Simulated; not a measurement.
# Charge states of V_F in CaF₂

An F vacancy (V_F) in CaF₂ (Fm3̄m), in a supercell of 81 atoms, by PBE. Formation energies are given with chemical potentials of the pure elements. For F this is the F-rich limit, where the defect costs the most; under Ca-rich conditions every energy is 5.88 eV lower. The solid line is the lowest formation energy, dotted lines continue each charge state, and the slope is the charge.

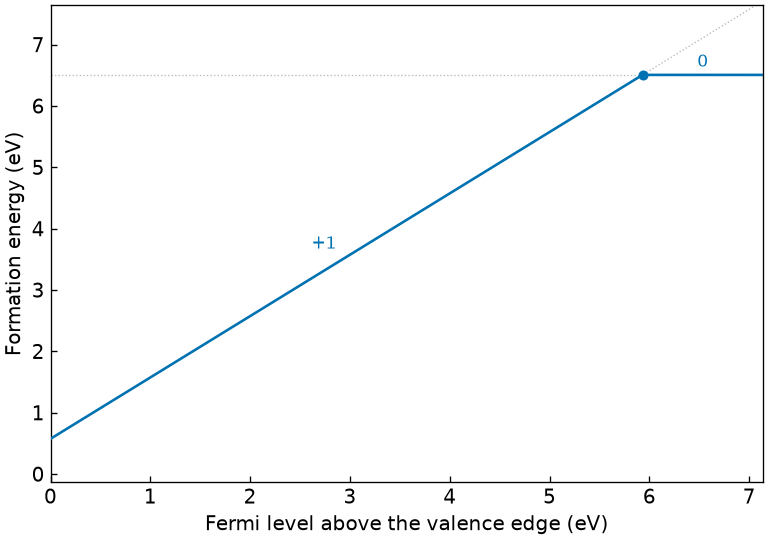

## Read from the plot

1. Which charge state is the lowest with the Fermi level 5.7 eV above the valence edge, and what does the defect cost there?
2. Where is the level ε(+1/0)?
3. Does it act as a donor or an acceptor when the Fermi level is in the middle of the gap?

## Answers

1. +1, at 6.27 eV.
2. 5.93 eV above the valence edge, which is 1.21 eV below the conduction edge.
3. As a donor: it is positively charged.

Charge states from +1 to 0 were run. The corrections for finite cell size reach 0.14 eV. The gap of 7.14 eV is that of PBE, which is as a rule too small; with a hybrid functional levels can move by an eV or more too.

Values given without a source come from calculations.

Wall times in the study that this comes from, which may hold more runs than are used here, all on 4 threads of Arm Neoverse V2, shared host:

| run | level | formula | atoms | charge | k-mesh | cutoff | wall time |
| --- | --- | --- | --- | --- | --- | --- | --- |
| relaxation of atoms | PBE, spin-polarised | Ca27F53 | 80 | 0 | 1×1×1 | 420 eV | 1.7 min |
| relaxation of atoms | PBE | Ca27F53 | 80 | +1 | 1×1×1 | 420 eV | 50 s |
| SCF | PBE | CaF2 | 3 in the unit cell | 0 | 1×1×1 | 420 eV | 21 s |
| SCF and fields at the nuclei, from a saved state | PBE, spin-polarised | Ca27F53 | 80 | 0 | 1×1×1 | 420 eV | 46 s |
| SCF, from a saved state | PBE | Ca27F53 | 80 | +1 | 1×1×1 | 420 eV | 8.9 s |
| SCF, from a saved state | PBE, spin-polarised | Ca27F53 | 80 | 0 | 1×1×1 | 420 eV | 37 s |
| SCF | PBE | CaF2 | 81 | 0 | 1×1×1 | 420 eV | 21 s |
| SCF and bands | PBE | CaF2 | 3 | 0 | 9×9×9 | 420 eV | 0.87 s |
| place-levels (post-processing) | PBE | Ca27F53 | 80 | 0 | – | – | 0.24 s |

Each time is that of one step. Some steps read the files of earlier runs, which need not all be listed here.
